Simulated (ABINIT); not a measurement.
# The band structure of CO₂

CO₂ (space group P4₂/mnm, No. 136); a = 4.227 Å and c = 4.688 Å. The plot shows bands calculated in ABINIT with the LDA functional (a plane-wave cutoff of 1007 eV). Dots are the computed points. Zero is the top of the valence band.

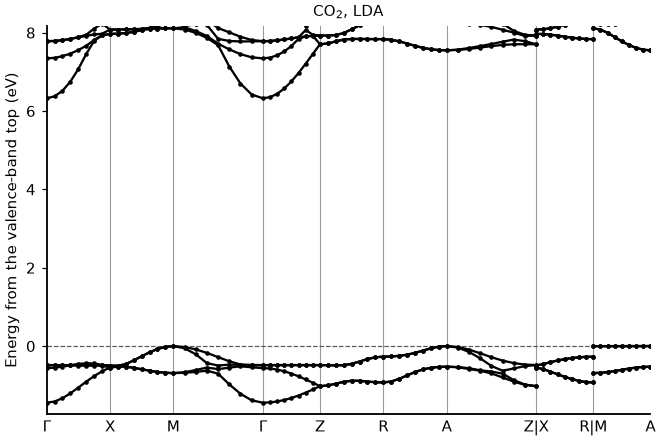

## Exercises

1. Where on the path is the highest filled state?
2. Where is the bottom of the conduction band?
3. Is the gap on this path direct, and how large is it?

## Answers

1. At A. Another maximum, at M, lies only 2 meV lower.
2. At Γ.
3. Indirect, 6.32 eV; the smallest vertical gap is 6.81 eV.

Gaps from LDA tend to fall short of measured ones, often by a third or more. The structure is taken as given: this run doesn't tell whether it is the form that the compound takes at room conditions.

Wall times in the study that this comes from, which may hold more runs than are used here (ABINIT, LDA, CO2, 6 atoms, cutoff 37 Ha), all on 8 MPI ranks of Arm Neoverse V2, shared host:

| run | k-mesh | wall time |
| --- | --- | --- |
| SCF | 6×6×4 | 20 s |
| bands | – | 21 s |

Each time is that of one step. Some steps read the files of earlier runs, which need not all be listed here.
